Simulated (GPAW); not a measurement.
# X-ray absorption near the Li K edge of LiAl₃

LiAl₃, cubic, space group Pm3̄m (No. 221); a = 3.996 Å. The absorbing Li atom has 12 Al at 2.83 Å as nearest neighbours. The Li K edge was computed with LDA in GPAW, from dipole transitions into the empty bands. One of the 16 atoms of the repeated cell carries a core hole, and the excited electron sits in the lowest empty state. Each line is drawn as a Gaussian of 0.9 eV full width that widens to 3.5 eV at 25 eV.

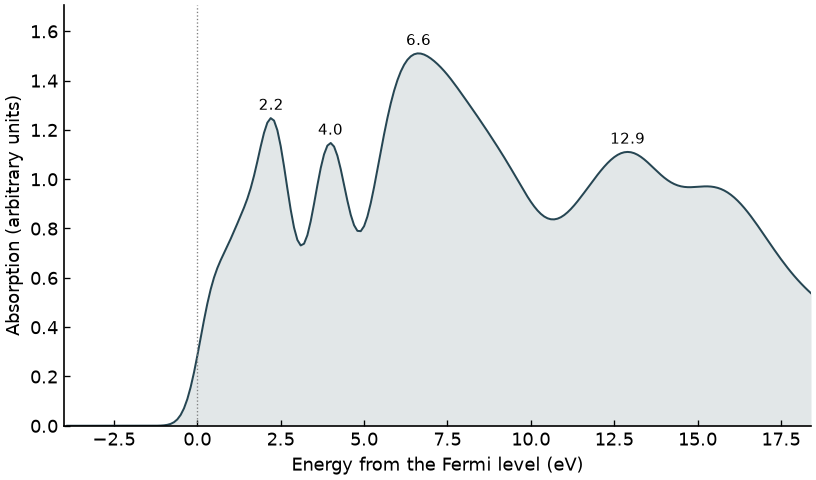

## Questions

1. At what energy does the curve first reach half of its greatest height?
2. At what energy does the absorption peak in the range shown?

## Answers

1. At about 1.0 eV.
2. 6.6 eV above the Fermi level.

With holes 6.9 Å apart the shape may not be converged with the size of the cell. Whether LiAl₃ takes this structure at room conditions isn't tested here.

Wall times of the underlying runs (GPAW, LDA, LiAl3, cutoff 500 eV), all on 4 MPI ranks of Arm Neoverse V2, shared host:

| run | atoms | k-mesh | spectrum's k-mesh | empty bands | core hole | wall time |
| --- | --- | --- | --- | --- | --- | --- |
| SCF | 4 | 6×6×6 | – | – | – | 3.3 s |
| core-level spectrum | 16 | 5×5×5 | 6×6×6 | 154 | XCH | 2.3 min |
